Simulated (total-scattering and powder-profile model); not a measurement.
# G(r) of CoCl₂ with X-rays and with neutrons

CoCl₂ (space group C2/m, No. 12); a = 5.846 Å, b = 3.565 Å, c = 5.852 Å and β = 90.3° (computed by DFT). Both functions were computed from this structure, cut at Q = 40 Å⁻¹.

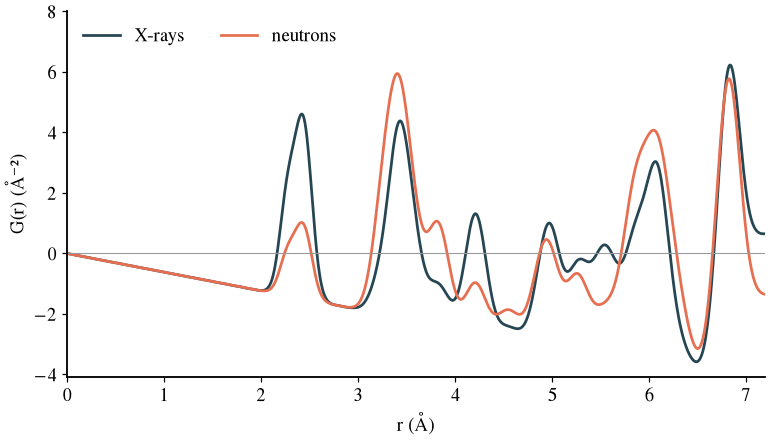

Every pair of atoms contributes at the same distance to both curves, but not with the same weight, since it counts by the product of what both atoms scatter. Co–Co pairs, nearest at 3.42 Å, have a weight of 1.76 with X-rays and 0.12 with neutrons (1 would be a pair of average scatterers). X-rays weigh atoms by their electrons (Co 27 and Cl 17), neutrons by nuclear scattering lengths (Co 2.5 fm and Cl 9.6 fm). Whether CoCl₂ takes this structure at room conditions isn't tested here.
